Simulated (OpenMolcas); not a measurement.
# Dy²⁺ among point charges: CASSCF levels and susceptibility

Aim: the splitting of the states of Dy²⁺ in the field of 3 point charges, its lowest levels with spin-orbit coupling and its magnetic susceptibility.

Program: OpenMolcas 26.06. Level of theory: state-averaged CASSCF, spin-orbit coupling by RASSI with atomic mean-field integrals. These are calculated values, not measurements, unless marked.

## Step 1: What is computed

```
Species                           : Dy²⁺ (dysprosium, Z = 66, 64 electrons)
Basis                             : ANO-RCC-VTZP [8s7p5d3f2g1h], 104 functions
Scalar Hamiltonian                : DKH2, point nucleus
Inactive shells                   : 1s 2s 2p 3s 3p 3d 4s 4p 4d 5s 5p
Active space                      : 10 electrons in 7 orbitals (4f)
Some configurations of this space : 4f¹⁰
Orbitals                          : optimised for the highest spin of each parity, averaged over all roots
```

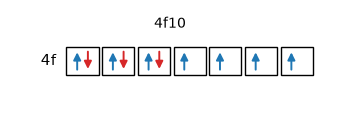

The shells outside the core, filled by Hund's rule for the drawing.

The ion sits among 3 point charges of -0.5 e arranged as a planar triangle (D3h), 2.82 Å from the ion.

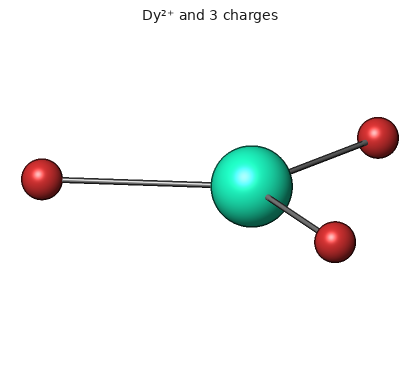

The ion and the point charges (red).

The work runs as a chain of OpenMolcas steps in one folder; each step below is one input file. Labels, J, g values, rates, χT and fits are worked out afterwards by a script from the matrices that RASSI stores.

## Step 2: Basis and integrals

a.inp reads:

```
&GATEWAY
Coord
1

Dy 0.0 0.0 0.0
Basis=ANO-RCC-VTZP
Group=NoSym
NoMove
AngMom=0.0 0.0 0.0
AMFI
XField
3 Angstrom 0
2.820000 0.000000 0.000000 -0.500000
-1.410000 2.442192 0.000000 -0.500000
-1.410000 -2.442192 0.000000 -0.500000
&SEWARD
```

On the command line:

```bash
$ OMP_NUM_THREADS=1 MOLCAS_MEM=2252 MOLCAS_PROJECT=a pymolcas a.inp > a.log
```

What it wrote:

```text
Basis set label: DY.ANO-RCC...8S7P5D3F2G1H.

      Electronic valence basis set:
      ------------------
      Associated Effective Charge  66.000000 au
      Associated Actual Charge     66.000000 au
      Nuclear Model: Point charge

      Shell  nPrim  nBasis  Cartesian Spherical Contaminant
         s      25       8        X
         p      22       7        X
         d      15       5                 X
         f      11       3                 X
         g       4       2                 X
         h       2       1                 X
                  Relativistic Douglas-Kroll-Hess integrals:
                    - DKH order of Hamiltonian: 2
                    - DKH order of Properties : 0
                  Atomic mean-field integrals
```

## Step 3: CASSCF: quintets, 35 roots

a.inp reads:

```
&RASSCF
FileOrb=start.orb
Symmetry=1
Spin=5
nActEl=10 0 0
Inactive=27
Ras2=7
CIRoot=35 35 1
SDav=35
CIMx=300
Iter=120 100
PrWF=0.3
OrbListing=Nothing
MaxOrb=0
>>> COPY $Project.JobIph JOB001
```

start.orb holds the contracted functions of the basis, ordered by shell, or the orbitals of the step before.

What it wrote:

```text
Wave function specifications:
      -----------------------------

      Number of closed shell electrons          54
      Number of electrons in active shells      10
      Max number of holes in RAS1 space          0
      Max nr of electrons in RAS3 space          0
      Number of inactive orbitals               27
      Number of active orbitals                  7
      Number of secondary orbitals              70
      Spin quantum number                      2.0
      State symmetry                             1
Orbital specifications:
      -----------------------

      Symmetry species                           1
                                                 a
      Frozen orbitals                            0
      Inactive orbitals                         27
      Active orbitals                            7
      RAS1 orbitals                              0
      RAS2 orbitals                              7
      RAS3 orbitals                              0
      Secondary orbitals                        70
      Deleted orbitals                           0
      Number of basis functions                104
      Number of CSFs                            35
      Number of root(s) required                35
      Iter CI   SX   CI       RASSCF       Energy    max ROT     max BLB   max BLB  Level Ln srch  Step   QN
          iter iter root      energy       change     param      element    value   shift minimum  type update
 Nr of preliminary CI iterations:   1
      Total energies have been shifted. Add               -12000.00 au
        1   1   13    0  -146.24517051    0.00E+00  -3.23E-02   31  65 1 -1.11E-01*  0.35   0.00    SX    NO
        2   1   12    0  -146.24484147    3.29E-04* -3.30E-02   34  68 1  1.22E-01*  0.14   0.00    SX    NO
        3   1   13    0  -146.23402982    1.08E-02*  4.07E-02   31  65 1 -1.56E-01*  0.39   0.00    SX    NO
        4   1   12    0  -146.22549464    8.54E-03*  4.88E-02   31  65 1  1.81E-01*  0.09   0.00    SX    NO
        5   1   13    0  -146.20258089    2.29E-02*  3.19E-02   31  65 1 -2.24E-01*  0.46   0.44    SX   YES
        6   1   12    0  -146.26060549   -5.80E-02*  4.86E-03   28  62 1  3.97E-02*  0.21   0.85    QN   YES
        7   1   11    0  -146.26255188   -1.95E-03*  9.18E-04   31  65 1 -5.37E-03*  0.25   0.90    QN   YES
        8   1    9    0  -146.26258724   -3.54E-05*  1.97E-04   24  37 1  4.34E-04*  0.25   1.02    QN   YES
        9   1    7    0  -146.26258769   -4.55E-07*  1.79E-04   34  49 1 -1.17E-04*  0.25   1.32    QN   YES
       10   1    6    0  -146.26258778   -8.41E-08* -1.05E-04   34  49 1 -5.45E-05   0.25   1.31    QN   YES
       11   1    6    0  -146.26258779   -1.70E-08* -4.46E-05   24  37 1 -3.43E-05   0.25   1.38    QN   YES
       12   1    5    0  -146.26258780   -3.11E-09  -6.94E-06   24  36 1  9.07E-06   0.25   1.17    QN   YES
      Convergence after 12 iterations
       13   1    5    0  -146.26258780   -1.93E-10  -6.94E-06   34  36 1  2.33E-06   0.25   1.17    QN   YES
      Natural orbitals and occupation numbers for root  1
      sym 1:   1.279968   1.668249   1.162824   1.787022   1.162824   1.668249   1.270864
      Natural orbitals and occupation numbers for root  2
      sym 1:   1.592076   1.590432   1.036431   1.768867   1.231117   1.407920   1.373158
      Natural orbitals and occupation numbers for root  3
      sym 1:   1.034229   1.568647   1.580317   1.419677   1.397142   1.778894   1.221094
::    RASSCF root number  1 Total energy: -12146.33742680
::    RASSCF root number  2 Total energy: -12146.33738986
::    RASSCF root number  3 Total energy: -12146.33738986
::    RASSCF root number  4 Total energy: -12146.33728672
::    RASSCF root number  5 Total energy: -12146.33728672
::    RASSCF root number  6 Total energy: -12146.33715235
::    RASSCF root number  7 Total energy: -12146.33711771
::    RASSCF root number  8 Total energy: -12146.33695762
::    RASSCF root number  9 Total energy: -12146.33695762
::    RASSCF root number 10 Total energy: -12146.33676418
::    RASSCF root number 11 Total energy: -12146.33676418
::    RASSCF root number 12 Total energy: -12146.33652671
::    RASSCF root number 13 Total energy: -12146.33652662
::    RASSCF root number 14 Total energy: -12146.26342545
::    RASSCF root number 15 Total energy: -12146.26340758
::    RASSCF root number 16 Total energy: -12146.26260783
::    RASSCF root number 17 Total energy: -12146.26259581
::    RASSCF root number 18 Total energy: -12146.26259581
::    RASSCF root number 19 Total energy: -12146.26214819
::    RASSCF root number 20 Total energy: -12146.26214819
::    RASSCF root number 21 Total energy: -12146.26198921
::    RASSCF root number 22 Total energy: -12146.22012109
::    RASSCF root number 23 Total energy: -12146.22011997
::    RASSCF root number 24 Total energy: -12146.22011997
::    RASSCF root number 25 Total energy: -12146.22009550
::    RASSCF root number 26 Total energy: -12146.22000564
::    RASSCF root number 27 Total energy: -12146.22000564
::    RASSCF root number 28 Total energy: -12146.21993905
::    RASSCF root number 29 Total energy: -12146.21993905
::    RASSCF root number 30 Total energy: -12146.21991851
```

## Step 4: Reference wave functions, triplets, 162 roots

a.inp reads:

```
&RASSCF
FileOrb=start.orb
Symmetry=1
Spin=3
nActEl=10 0 0
Inactive=27
Ras2=7
CIRoot=162 162 1
SDav=210
CIMx=300
Iter=120 100
PrWF=0.3
OrbListing=Nothing
MaxOrb=0
CIOnly
>>> COPY $Project.JobIph JOB002
```

On the command line:

```bash
$ OMP_NUM_THREADS=1 MOLCAS_MEM=2252 MOLCAS_PROJECT=a pymolcas a.inp > a.log
```

What it wrote:

```text
Wave function specifications:
      -----------------------------

      Number of closed shell electrons          54
      Number of electrons in active shells      10
      Max number of holes in RAS1 space          0
      Max nr of electrons in RAS3 space          0
      Number of inactive orbitals               27
      Number of active orbitals                  7
      Number of secondary orbitals              70
      Spin quantum number                      1.0
      State symmetry                             1
Orbital specifications:
      -----------------------

      Symmetry species                           1
                                                 a
      Frozen orbitals                            0
      Inactive orbitals                         27
      Active orbitals                            7
      RAS1 orbitals                              0
      RAS2 orbitals                              7
      RAS3 orbitals                              0
      Secondary orbitals                        70
      Deleted orbitals                           0
      Number of basis functions                104
      Number of CSFs                           210
      Number of root(s) required               162
      Iter CI   SX   CI       RASSCF       Energy    max ROT     max BLB   max BLB  Level Ln srch  Step   QN
          iter iter root      energy       change     param      element    value   shift minimum  type update
 Nr of preliminary CI iterations:   1
        1   1    0    0-12146.16188947    0.00E+00   0.00E+00   29  63 1 -9.72E-03*  0.00   0.00    SX    NO
      Natural orbitals and occupation numbers for root  1
      sym 1:   1.397729   1.419747   1.468382   1.429271   1.468387   1.419747   1.396738
      Natural orbitals and occupation numbers for root  2
      sym 1:   1.397729   1.419747   1.468387   1.429271   1.468382   1.419747   1.396738
      Natural orbitals and occupation numbers for root  3
      sym 1:   1.405143   1.445195   1.404241   1.493147   1.404241   1.445195   1.402838
::    RASSCF root number  1 Total energy: -12146.24891752
::    RASSCF root number  2 Total energy: -12146.24891752
::    RASSCF root number  3 Total energy: -12146.24886291
::    RASSCF root number  4 Total energy: -12146.24886289
::    RASSCF root number  5 Total energy: -12146.24881527
::    RASSCF root number  6 Total energy: -12146.24881527
::    RASSCF root number  7 Total energy: -12146.24877908
::    RASSCF root number  8 Total energy: -12146.24877908
::    RASSCF root number  9 Total energy: -12146.24875610
::    RASSCF root number 10 Total energy: -12146.24875282
::    RASSCF root number 11 Total energy: -12146.24873959
::    RASSCF root number 12 Total energy: -12146.24873959
::    RASSCF root number 13 Total energy: -12146.24873207
::    RASSCF root number 14 Total energy: -12146.24873207
::    RASSCF root number 15 Total energy: -12146.24872981
::    RASSCF root number 16 Total energy: -12146.22455884
::    RASSCF root number 17 Total energy: -12146.22451593
::    RASSCF root number 18 Total energy: -12146.22451593
::    RASSCF root number 19 Total energy: -12146.22438993
::    RASSCF root number 20 Total energy: -12146.22438993
::    RASSCF root number 21 Total energy: -12146.22419314
::    RASSCF root number 22 Total energy: -12146.22418247
::    RASSCF root number 23 Total energy: -12146.22391825
::    RASSCF root number 24 Total energy: -12146.22391825
::    RASSCF root number 25 Total energy: -12146.22359138
::    RASSCF root number 26 Total energy: -12146.22359138
::    RASSCF root number 27 Total energy: -12146.21492942
::    RASSCF root number 28 Total energy: -12146.21488827
::    RASSCF root number 29 Total energy: -12146.21488827
::    RASSCF root number 30 Total energy: -12146.21477817
```

CIOnly: the orbitals of an earlier block are kept, and only the CI is solved.

## Step 5: CASSCF: singlets, 162 roots

a.inp reads:

```
&RASSCF
FileOrb=start.orb
Symmetry=1
Spin=1
nActEl=10 0 0
Inactive=27
Ras2=7
CIRoot=162 162 1
SDav=196
CIMx=300
Iter=120 100
PrWF=0.3
OrbListing=Nothing
MaxOrb=0
CIOnly
>>> COPY $Project.JobIph JOB003
```

What it wrote:

```text
Wave function specifications:
      -----------------------------

      Number of closed shell electrons          54
      Number of electrons in active shells      10
      Max number of holes in RAS1 space          0
      Max nr of electrons in RAS3 space          0
      Number of inactive orbitals               27
      Number of active orbitals                  7
      Number of secondary orbitals              70
      Spin quantum number                      0.0
      State symmetry                             1
Orbital specifications:
      -----------------------

      Symmetry species                           1
                                                 a
      Frozen orbitals                            0
      Inactive orbitals                         27
      Active orbitals                            7
      RAS1 orbitals                              0
      RAS2 orbitals                              7
      RAS3 orbitals                              0
      Secondary orbitals                        70
      Deleted orbitals                           0
      Number of basis functions                104
      Number of CSFs                           196
      Number of root(s) required               162
      Iter CI   SX   CI       RASSCF       Energy    max ROT     max BLB   max BLB  Level Ln srch  Step   QN
          iter iter root      energy       change     param      element    value   shift minimum  type update
 Nr of preliminary CI iterations:   1
        1   1    0    0-12146.08711512    0.00E+00   0.00E+00   29  63 1 -1.69E-02*  0.00   0.00    SX    NO
      Natural orbitals and occupation numbers for root  1
      sym 1:   1.220617   1.492199   1.356744   1.862879   1.356744   1.492180   1.218636
      Natural orbitals and occupation numbers for root  2
      sym 1:   1.220617   1.492180   1.356744   1.862879   1.356744   1.492199   1.218636
      Natural orbitals and occupation numbers for root  3
      sym 1:   1.320644   1.310586   1.817492   1.106571   1.817433   1.310586   1.316688
::    RASSCF root number  1 Total energy: -12146.19563057
::    RASSCF root number  2 Total energy: -12146.19563057
::    RASSCF root number  3 Total energy: -12146.19531454
::    RASSCF root number  4 Total energy: -12146.19531454
::    RASSCF root number  5 Total energy: -12146.19505216
::    RASSCF root number  6 Total energy: -12146.19505200
::    RASSCF root number  7 Total energy: -12146.19482890
::    RASSCF root number  8 Total energy: -12146.19482890
::    RASSCF root number  9 Total energy: -12146.19464022
::    RASSCF root number 10 Total energy: -12146.19464022
::    RASSCF root number 11 Total energy: -12146.19449856
::    RASSCF root number 12 Total energy: -12146.19447325
::    RASSCF root number 13 Total energy: -12146.19437074
::    RASSCF root number 14 Total energy: -12146.19437074
::    RASSCF root number 15 Total energy: -12146.19430004
::    RASSCF root number 16 Total energy: -12146.19430004
::    RASSCF root number 17 Total energy: -12146.19427603
::    RASSCF root number 18 Total energy: -12146.17872117
::    RASSCF root number 19 Total energy: -12146.17872117
::    RASSCF root number 20 Total energy: -12146.17870045
::    RASSCF root number 21 Total energy: -12146.17855053
::    RASSCF root number 22 Total energy: -12146.17855053
::    RASSCF root number 23 Total energy: -12146.16689114
::    RASSCF root number 24 Total energy: -12146.16678128
::    RASSCF root number 25 Total energy: -12146.16678128
::    RASSCF root number 26 Total energy: -12146.16646442
::    RASSCF root number 27 Total energy: -12146.16646442
::    RASSCF root number 28 Total energy: -12146.16599926
::    RASSCF root number 29 Total energy: -12146.16598870
::    RASSCF root number 30 Total energy: -12146.16548586
```

CIOnly: the orbitals of an earlier block are kept, and only the CI is solved.

[end of part 1 of 2]

Cost: the OpenMolcas run behind this needed 75 s (wall time) on one thread of Arm Neoverse V2. The host was shared, so the time is rough.
